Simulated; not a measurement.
# Preparing GaN (F-43m) as a host crystal

Aim: the runs on the perfect crystal GaN (F-43m) that a defect calculation needs first.

Calculated with an electronic-structure code; plane-wave PAW DFT, r2SCAN; relaxation of the host's cell and atoms; PAW set soft_1, in the first sound run; inputs show where later runs differ.

**1. Starting point**

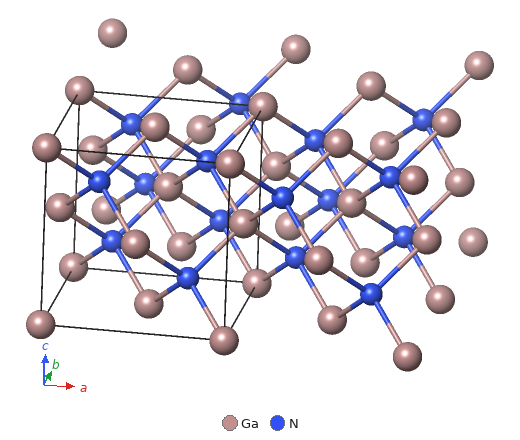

Start, viewed slightly off an axis; gallium pink, nitrogen blue. 2×2×1 cells are drawn. This picture shows the conventional cell, with its axes. Bonds to atoms that aren't drawn are left out. Some periodic images of atoms are drawn too.

Structure file:

```
Ga N
1.0
     0.00000    2.25000    2.25000
     2.25000    0.00000    2.25000
     2.25000    2.25000    0.00000
Ga N
1 1
Cartesian
  0.0000 0.0000 0.0000
  1.1250 1.1250 1.1250
```

**2. Host cell relaxation**

Lattice and positions are set free, within the symmetry that the program keeps.

Contents of cell/input.yaml:

```yaml
crystal:
  lattice:
    - [0.0, 2.25, 2.25]
    - [2.25, 0.0, 2.25]
    - [2.25, 2.25, 0.0]
  atoms:
    - { symbol: Ga, position: [0.0, 0.0, 0.0] }
    - { symbol: "N", position: [0.25, 0.25, 0.25] }
basis:
  ecutwfc: 500
  xc_grid: 2
hamiltonian:
  xc: r2scan
  pseudopotentials: { kind: paw, paw: { folder: soft_1 } }
kpoints:
  mp_grid: { grid: [11, 11, 11] }
scf:
  occupations: { method: fixed }
  max_iter: 100
relax:
  f_tol: 0.005
  max_steps: 60
  cell: {}
output:
  forces: true
  stress: true
checkpoint:
  write: "../cell.run"
  compress: false
  write_wavefunctions: false
  write_every: 100000
```

Started as:

```
$ dft run input.yaml --threads 32 --pin off --max-ram 84787MiB --backend cuda --events-out ev --progress --plain --runs-dir out --max-vram 78GiB
```

Numbers of over 12 decimals in the logs are rounded to 6 here.

Output:

```text
[... repeated set-up lines and file paths are left out, and long positions are rounded to six places ...]
Engine: dft, aarch64-unknown-linux-gnu
Pseudopotentials: kind: paw
Pseudopotential: Ga, paw, valence charge 13, recommended cutoff 500 eV (meta_gga), soft_1/Ga.paw
Pseudopotential: N, paw, valence charge 5, recommended cutoff 500 eV (meta_gga), soft_1/N.paw
Functional definition: r2SCAN
  parameter k0 = 0.174
  parameter k1 = 0.065
  parameter a1 = 4.9479
  exchange = r2scan_x(k0 = k0, k1 = k1, a1 = a1)
  correlation = r2scan_c
[...]
Crystal: 2 atoms, lattice volume = 22.781 Å³
Basis set: ecut = 500 eV, 561 PW (Γ), exchange–correlation on 48×48×48 points (8 copies of the dense FFT grid, shifted against one another)
Bands: 13, of which v1, the nominal top of the filled ones, is band 9 counted from 1 (8 counted from 0)
Symmetry: 24 space group operations
Space group: F-43m (ITA 216), of the structure as read, at distance tolerance 2.8e-5 Å
k-points: 56 of 1331 (time reversal used)
Non-local potential: Ga, projectors of the file, l = 0: 2, l = 1: 2, l = 2: 3, l = 3: 1
Non-local potential: N, projectors of the file, l = 0: 2, l = 1: 2, l = 2: 1
PAW form: soft (Blöchl's): semilocal exchange-correlation on the pseudo side does not see the compensation charge
PAW frozen core: Ga, regenerated for the run's functional (the file was generated under x = pbe(κ = 0.804, μ = 0.219515), c = pbe(β = 0.066725))
PAW frozen core: N, regenerated for the run's functional (the file was generated under x = pbe(κ = 0.804, μ = 0.219515), c = pbe(β = 0.066725))
PAW one-centre angular grid: Ga, 590 points (default); XC on 160 Gauss nodes
PAW one-centre angular grid: N, 302 points (default); XC on 160 Gauss nodes
Initial density: superposition of atomic densities (chi_scale 0.1, normalization cell, long waves kept (reshape's long-wave potential 0.00 eV rms))
Initial wavefunctions: pseudopotential atomic-orbital guess
[...]
Functional: x = r2scan, c = r2scan; τ floored in thin density (d = 2e-4 eV/Å³)
SCF iter   1: F=—  HF=-4176.850838 eV  |Δ(HF+E_count)|=         —  Δρ=1.16e-1  dr2=2.45e0  dr2_τ=2.85e-1  Hψ=3283
preconditioner: auto → none  [insulator: Δε(μ)=2.736 eV  Ē_g=20.232 eV  n_scr=8 (ndim 8)  ℏωp=33.0 eV  f_vac=0.000  ε∞_Penn≈3.7]
SCF iter   2: F=—  HF=-4176.406544 eV  |Δ(HF+E_count)|=   4.44e-1  Δρ=5.47e-2  dr2=3.29e-1  dr2_τ=9.39e-2  Hψ=1903
[...]
SCF iter   8: F=-4176.376178 eV  HF=-4176.376178 eV  |Δ(HF+E_count)|=   2.96e-8  Δρ=2.91e-6  dr2=1.42e-9  dr2_τ=2.10e-11  Hψ=2371
SCF 1 converged in 8 iterations: F = -4176.376178 eV  dr2 = 1.42e-9
  greatest PAW one-centre occupation: 0.994 electrons in one spin orbital (limit 2), on the Ga atom at site 0 (counted from 0), in its partial waves of l = 2
relax step   1: F+E_penalty+E_count = -4176.37617796 eV  Δ(F+E_penalty+E_count) = +0.000e0 eV  max|allowed force component| = 1.503e-17 eV/Å  Δτ_max = 0.0000 Å  P = -0.240 GPa  Ω = 22.781 Å³  (8 SCF iters, dr2 threshold 1.00e-7 eV, accepted)
[... the SCF cycles and remarks between the steps are left out from here to the last step ...]
relax step   2: F+E_penalty+E_count = -4176.37620703 eV  Δ(F+E_penalty+E_count) = -2.906e-5 eV  max|allowed force component| = 2.718e-17 eV/Å  Δτ_max = 0.0000 Å  P = -0.091 GPa  Ω = 22.764 Å³  energy of the carried Pulay correction = +1.138e-5 eV  (2 SCF iters, dr2 threshold 1.44e-7 eV, accepted)
relax step   3: F+E_penalty+E_count = -4176.37621717 eV  Δ(F+E_penalty+E_count) = -1.014e-5 eV  max|allowed force component| = 3.527e-17 eV/Å  Δτ_max = 0.0000 Å  P = -0.004 GPa  Ω = 22.754 Å³  energy of the carried Pulay correction = +1.833e-5 eV  (3 SCF iters, dr2 threshold 2.07e-8 eV, accepted)
[...]
iter 1 solved again at ethr=1.13e-8 eV; its pass at ethr=3.10e-3 eV (dr2=2.03e-6 eV) is discarded
SCF iter   1: F=—  HF=-4176.376189 eV  |Δ(HF+E_count)|=         —  Δρ=1.07e-5  dr2=1.35e-8  dr2_τ=3.57e-9  Hψ=5459
[...]
SCF iter   2: F=—  HF=-4176.376189 eV  |Δ(HF+E_count)|=   8.30e-9  Δρ=6.33e-6  dr2=3.30e-9  dr2_τ=3.81e-10  Hψ=1232
SCF iter   3: F=—  HF=-4176.376189 eV  |Δ(HF+E_count)|=   3.88e-9  Δρ=1.80e-6  dr2=8.24e-10  dr2_τ=1.18e-10  Hψ=1236
SCF iter   4: F=-4176.376189 eV  HF=-4176.376189 eV  |Δ(HF+E_count)|=  2.18e-10  Δρ=2.21e-7  dr2=1.02e-11  dr2_τ=1.31e-12  Hψ=4271
SCF 4 converged in 4 iterations: F = -4176.376189 eV  dr2 = 1.02e-11
relax step   4: F+E_penalty+E_count = -4176.37618948 eV  Δ(F+E_penalty+E_count) = +2.769e-5 eV  max|allowed force component| = 1.850e-17 eV/Å  Δτ_max = 0.0000 Å  P = -0.004 GPa  Ω = 22.754 Å³  stress off target by 4.20e-3 GPa  SCF on the basis re-selected at this cell (its energy is not comparable with the rows above)  (4 SCF iters)
basis re-selected at this cell: Δ(F+E_penalty+E_count) = +2.769e-5 eV, ΔP = -0.000 GPa vs the last step (what re-selecting the basis moved, of the pressure what is left beyond the Pulay correction that the steps carried, after the strain that the cell walked [...]
SCF converged after 4 iterations
Free energy (F): -4176.376189 eV
Harris-Foulkes:  -4176.376189 eV  (|F-HF|=9.09e-12)
Internal energy: -4176.376189 eV  (E = F + TS)
E sigma→0 (E₀):  -4176.376189 eV
Fermi energy:    9.449697 eV
--- Per-component energies (eV) ---
  E_band       = -15.183438
  E_kinetic    = 240.485313
  E_local      = -1412.518153  (includes V_loc(G=0)·N_el)
  E_nonlocal   = -53.044822
  E_hartree    = 897.212119
  E_xc         = -115.858196
  E_vxc        = -140.032313  (∫ρ·V_xc dr)
  E_paw        = -2141.426737  (= ΣΔE_a)
  E_vpaw       = -452.136538  (= ΣTr[D̂ρ^β])
  E_aug_tail   = 0.000016  (compensation charges beyond the density's cutoff)
  E_vtau       = 7.638777  (kinetic-family band-sum trace: ∫τ·v_τ [+ j·A + Jᵃ·Aᵃ] dr)
  E_ewald      = -1590.543099
  E_core_change = -0.682630  (= ΣΔE_core)
  E_smearing   = -0.000000  (= −TS)
  E_closure    = -0.000000  (closes the sum)
  Σ components = -4176.376189   (vs F -4176.376189, Δ=0.00e0)
--- Forces (eV/Å), atoms counted from 1 ---
  atom   1  Ga    -0.00000000     0.00000000     0.00000000
  atom   2  N     -0.00000000     0.00000000     0.00000000
  max |Σ_I F_I| component: 1.48e-16 eV/Å
--- Stress (GPa, compression-positive) ---
       -0.004197      -0.000000       0.000000
        0.000000      -0.004197       0.000000
        0.000000       0.000000      -0.004197
  P = ⅓ Tr σ = -0.0042 GPa (-0.042 kbar)
--- Band table (eV; the first three rows and the last of 56) ---
  k-point 0: bands = ["-7.3322", "-4.4326", "-4.4326", "-4.4326", [... 5 left out ...] "11.6181", "20.5163", "20.5163", "20.5163"]
  k-point 1: bands = ["-7.2401", "-4.4206", "-4.4206", "-4.3993", [... 5 left out ...] "12.3576", "20.0885", "20.6613", "20.6613"]
  [... further k-points left out ...]
--- Relaxed structure (3 steps of the walk, 3 accepted, 1 SCFs on fresh bases) ---
  F+E_penalty+E_count = -4176.37618948 eV   max|allowed force component| = 1.850e-17 eV/Å   (the final SCF, on the basis selected at the relaxed cell)
  cell:  # Å, volume = 22.7538 Å³
    - [0, 2.249097, 2.249097]
    - [2.249097, 0, 2.249097]
    - [2.249097, 2.249097, 0]
  atoms:
    - { symbol: Ga, position: [0, 0, 0] }
    - { symbol: N, position: [0.25, 0.25, 0.25] }
```

Run time: 1.8 s. Hardware: 1 × NVIDIA GB200 with 32 threads of Arm Neoverse V2, shared host; peak memory 1 GiB; 6.5 s of CPU time.

Little changed from the start: no atom moved by 0.005 Å and no cell edge by 0.1 %.

Numbers from this step:

```yaml
pressure: -0.004197 GPa
```

**3. Dielectric tensors of the host**

The response to a uniform electric field gives the electronic dielectric tensor.

This step: plane-wave PAW DFPT, PBEsol; dielectric tensors, Born charges and zone-centre modes of the host; PAW set soft_1.

Contents of eps/input.yaml:

```yaml
crystal:
  lattice:
    - [0.0, 2.2490969496, 2.2490969496]
    - [2.2490969496, 0.0, 2.2490969496]
    - [2.2490969496, 2.2490969496, 0.0]
  atoms:
    - { symbol: Ga, position: [0.0, 0.0, 0.0] }
    - { symbol: "N", position: [0.25, 0.25, 0.25] }
basis:
  ecutwfc: 420
hamiltonian:
  xc: pbesol
  pseudopotentials: { kind: paw, paw: { folder: soft_1 }, xc_functional: pbe }
kpoints:
  mp_grid: { grid: [9, 9, 9] }
scf:
  occupations: { method: fixed }
  max_iter: 100
phonons:
  method: dfpt
  dielectric: true
  rigid_motions: translations
```

Output:

```text
[...]
device memory: the entry about to start is reckoned to put 1.5 GiB on a device that reports 182.5 GiB free (of which the cap on the GPU budget leaves the run 78.0 GiB)
GPU FFT provider: cuFFT
GPU libraries: cuBLAS 13.8.1, cuFFT 12.4.0, cuSOLVER 12.3.2
GPU matrix products: emulated (plane waves: as basis.precision tells), large ones in fixed point in workspaces of 1.00 GiB
Crystal: 2 atoms, lattice volume = 22.754 Å³
Basis set: ecut = 420 eV, 459 PW (Γ), exchange–correlation on 48×48×48 points (8 copies of the dense FFT grid, shifted against one another)
Bands: 13, of which v1, the nominal top of the filled ones, is band 9 counted from 1 (8 counted from 0)
Symmetry: 24 space group operations
k-points: 125 of 729 (irreducible under 4 space group operations, time reversal used)
[...]
GPU buffer pool allocated for 13824 grid points (all kernels)
GPU transforms: local potential and band sums: pruned to the plane-wave sphere, on 24×24×24
[...]
SCF iter   1: F=—  HF=-4123.408776 eV  |Δ(HF+E_count)|=         —  Δρ=1.04e-1  dr2=2.08e0  Hψ=7531
[...]
SCF iter   8: F=-4122.838173 eV  HF=-4122.838173 eV  |Δ(HF+E_count)|=   3.59e-9  Δρ=5.95e-7  dr2=5.68e-11  Hψ=10511
SCF 1 converged in 8 iterations: F = -4122.838173 eV  dr2 = 5.68e-11
[...]
the response reads at least the filled bands of the reference SCF and the lowest empty band at each k-point, and that SCF's band table does not vouch for those bands. The notice of the band table in this run's record says why
NSCF: frozen V_eff on 1 k-points
[...]
DFPT response loops at Γ: preconditioner auto → none (the input reference at scf.mixing.eps_inf says where Resta's filter doesn't serve); β = 0.50; Broyden in place of MSR1
── the response to a field inside a basis, on 10×10×10 k-points: an SCF that follows is theirs, and a resumed run solves both again ──
Bands: 10, of which v1, the nominal top of the filled ones, is band 9 counted from 1 (8 counted from 0)
k-points: 110 of 1000 (irreducible under 6 space group operations, time reversal used)
[...]
Eigensolver: Dense (110 Hₖ)
SCF iter   1: F=—  HF=-4122.839460 eV  |Δ(HF+E_count)|=         —  Δρ=3.97e-4  dr2=8.67e-6
[...]
SCF iter   4: F=-4122.839461 eV  HF=-4122.839461 eV  |Δ(HF+E_count)|=   9.26e-7  Δρ=1.64e-5  dr2=4.27e-8
SCF 1 converged in 4 iterations: F = -4122.839461 eV  dr2 = 4.27e-8
[...]
WARN: field response: ε∞ stands inside a basis, on 10×10×10 points; [...]
SCF converged after 8 iterations
Free energy (F): -4122.838173 eV
[...]
Internal energy: -4122.838173 eV  (E = F + TS)
E sigma→0 (E₀):  -4122.838173 eV
Fermi energy:    9.587062 eV
[...]
--- Band table (eV; the first three rows and the last of 125) ---
[...]
[... further k-points left out ...]
--- Phonons (Γ-DFPT): 2 representative perturbations + reference, on 125 of 729 k-points (Σ response iterations 11) ---
  k mesh reduced under 4 symmetry operations, with k and −k counted as one. Each operation leaves every solved perturbation unchanged. A smaller set is not considered because the run solves the response to a homogeneous field
  ASR residual: 2.547e-4 → 0.000e0 eV/Å²; symmetrization residual: 4.157e-8 eV/Å²
  ASR residual per site (eV/Å²): 2.55e-4 1.61e-4
  Γ frequencies (cm⁻¹): 0.00 0.00 0.00 536.12 536.12 536.12
  ε∞ (high-frequency dielectric tensor):
        6.002980     0.000000    -0.000000
        0.000000     6.002980     0.000000
       -0.000000     0.000000     6.002980
  ε⁰ (static dielectric tensor: ions relaxed, cell fixed):
       10.559927    -0.000000     0.000000
       -0.000000    10.559927     0.000000
        0.000000     0.000000    10.559927
  ε⁰ − ε∞ (ionic part):
        4.556946    -0.000000     0.000000
       -0.000000     4.556946     0.000000
        0.000000     0.000000     4.556946
  softest optical mode at Γ: 536.12 cm⁻¹; the repairs (sum rule, projections) moved no ω² at Γ by more than (1.77 cm⁻¹)²
  Born effective charges Z* (e; rows j = field, columns β = displacement):
    site 0:
         2.65786   -0.00000    0.00000
        -0.00000    2.65786    0.00000
         0.00000    0.00000    2.65786
    site 1:
        -2.65786    0.00000   -0.00000
         0.00000   -2.65786   -0.00000
        -0.00000   -0.00000   -2.65786
  Z* charge neutrality: 3.398e-5 e pre-enforcement
  solved inside a basis spanned on kpoints, on 10×10×10 k-points, its susceptibility summed on 14×14×14: ε∞ is read to err by 1.8e-2, Z* by 1.4e-2 e (field_mesh: kpoints solves on kpoints); Z* is corrected for what the basis lacks
  optical modes at Γ without the LO–TO term, one row a degenerate level:
      ω (cm⁻¹)  modes    IR ((D/Å)²/amu)
        536.12      3            41.9187
  optical modes at Γ + LO–TO along q̂ = [1.0000, 0.0000, 0.0000]:
      ω (cm⁻¹)  modes    IR ((D/Å)²/amu)
        536.12      2            27.9458
        711.06      1            13.9729
  optical modes at Γ + LO–TO along q̂ = [0.0000, 1.0000, 0.0000]:
      ω (cm⁻¹)  modes    IR ((D/Å)²/amu)
        536.12      2            27.9458
        711.06      1            13.9729
  optical modes at Γ + LO–TO along q̂ = [0.0000, 0.0000, 1.0000]:
      ω (cm⁻¹)  modes    IR ((D/Å)²/amu)
        536.12      2            27.9458
        711.06      1            13.9729
```

Elapsed: 5.8 s, on 1 × NVIDIA GB200 with 32 threads; peak memory 1.5 GiB.

Electronic dielectric tensor:

```
6.00 0.00 0.00
0.00 6.00 0.00
0.00 0.00 6.00
```

Static dielectric tensor:

```
10.56  0.00  0.00
 0.00 10.56  0.00
 0.00  0.00 10.56
```

The electronic dielectric tensor is isotropic, 6.00. The static dielectric tensor is isotropic, 10.56.

**4. Host on a dense mesh**

This step: plane-wave PAW DFT, r2SCAN; single point of the defect-free host, a test of the k-point sampling; PAW set soft_1.

Contents of dense/input.yaml:

```yaml
crystal:
  lattice:
    - [0.0, 2.2490969496, 2.2490969496]
    - [2.2490969496, 0.0, 2.2490969496]
    - [2.2490969496, 2.2490969496, 0.0]
  atoms:
    - { symbol: Ga, position: [0.0, 0.0, 0.0] }
    - { symbol: "N", position: [0.25, 0.25, 0.25] }
basis:
  ecutwfc: 500
  xc_grid: 2
hamiltonian:
  xc: r2scan
  pseudopotentials: { kind: paw, paw: { folder: soft_1 } }
kpoints:
  mp_grid: { grid: [11, 11, 11] }
scf:
  occupations: { method: fermi_dirac, width: 0.01 }
  max_iter: 100
  lower_state_search: "off"
checkpoint:
  write: "../dense.run"
  compress: false
  write_wavefunctions: false
  write_every: 100000
```

Output:

```text
[...]
GPU FFT provider: cuFFT
GPU libraries: cuBLAS 13.8.1, cuFFT 12.4.0, cuSOLVER 12.3.2
[...]
Crystal: 2 atoms, lattice volume = 22.754 Å³
Basis set: ecut = 500 eV, 561 PW (Γ), exchange–correlation on 48×48×48 points (8 copies of the dense FFT grid, shifted against one another)
Bands: 13, of which v1, the nominal top of the filled ones, is band 9 counted from 1 (8 counted from 0)
Symmetry: 24 space group operations
[...]
k-points: 56 of 1331 (time reversal used)
[...]
GPU buffer pool allocated for 13824 grid points (all kernels)
[...]
SCF iter   1: F=-4175.490174 eV  HF=-4176.851803 eV  |Δ(HF+E_count)|=         —  Δρ=1.16e-1  dr2=2.46e0  dr2_τ=2.86e-1  Hψ=3915
[...]
SCF iter   8: F=-4176.376189 eV  HF=-4176.376189 eV  |Δ(HF+E_count)|=   3.16e-8  Δρ=2.79e-6  dr2=1.26e-9  dr2_τ=1.79e-11  Hψ=1502
SCF 1 converged in 8 iterations: F = -4176.376189 eV  dr2 = 1.26e-9
[...]
SCF converged after 8 iterations
Free energy (F): -4176.376189 eV
[...]
Internal energy: -4176.376189 eV  (E = F + TS)
E sigma→0 (E₀):  -4176.376189 eV
Fermi energy:    10.539345 eV
[...]
```

Wall time 1 s (1 × NVIDIA GB200 with 32 threads); peak memory 1 GiB; 1.9 s of CPU time.

(Part 1 of 2 ends here.)

[Logs are printed without paths, hosts, clocks, repeated set-up lines and the standing remarks that a program may print on its own settings, such as how far it seeks lower states.]

[Hosts, paths, dates, database ids (printed as entryN), source tags and the programs' standing remarks are cut or masked in the printed files.]

[Runs of the host that timed out are not shown.]

[For some hosts the program warned that the k-mesh of the response run may be too coarse for force constants and the static dielectric constant; such warnings are not always shown.]
